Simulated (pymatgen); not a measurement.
# Ti₂NiP₂O₁₀ seen with X-rays and with neutrons

Ti₂NiP₂O₁₀, monoclinic, space group P2₁/c (No. 14), with a = 7.417 Å, b = 7.430 Å, c = 7.438 Å and β = 119.8° (computed by DFT). The two patterns below are simulations from the same structure, for Cu Kα radiation (1.5418 Å) and neutrons of 2.41 Å (without magnetic scattering). The axis Q = 4π sin θ/λ doesn’t depend on the wavelength, so lines of the same planes stand at the same place.

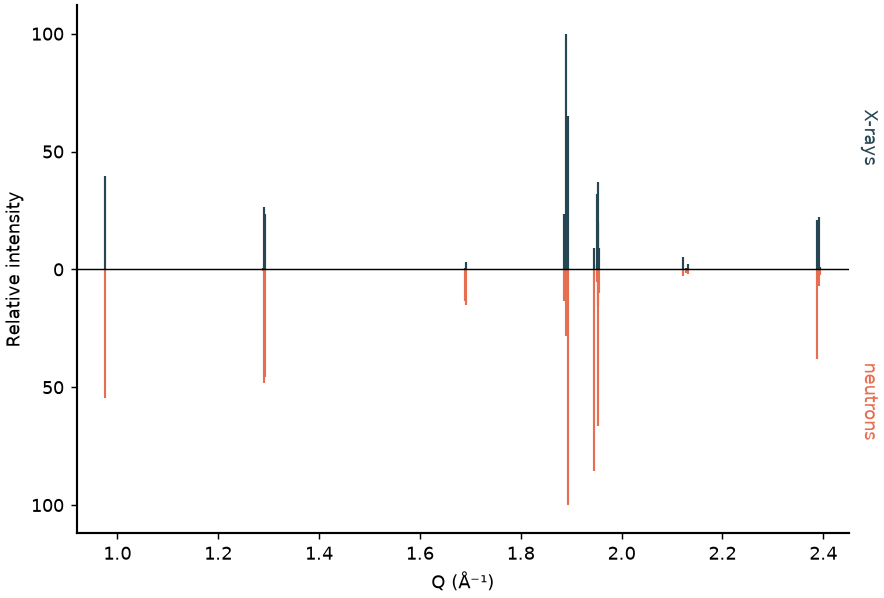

In the range that both cover, (112̄) (d = 3.326 Å) is the strongest line with X-rays and (211̄) (d = 3.318 Å) with neutrons. (002) goes from 9 % with X-rays to 85 % with neutrons. (112̄) goes from 100 % with X-rays to 28 % with neutrons. X-rays scatter from electrons, so Ni with 28 of them outweighs O with 8, and the atoms' scattering falls off towards high Q. Neutrons scatter from nuclei, without such a fall-off, and with scattering lengths that have nothing to do with the number of electrons: 10.3 fm for Ni, −3.4 fm for Ti, 5.1 fm for P and 5.8 fm for O. The negative sign of Ti means a phase opposite to that of the other nuclei. The X-ray pattern was computed with the atoms at rest, the neutron pattern with B factors of 0.3 to 0.5 Å². Both patterns are scaled to their strongest line in the range shown; lines under about 0.5 % are missing. The run says nothing on whether this crystal structure is the stable one.

What the underlying runs cost (pymatgen, Ti2NiP2O10), all on 1 thread of Arm Neoverse N1, shared host:

| run | wall time |
| --- | --- |
| X-ray powder pattern | 2.1 s |
| neutron powder pattern | 2.1 s |
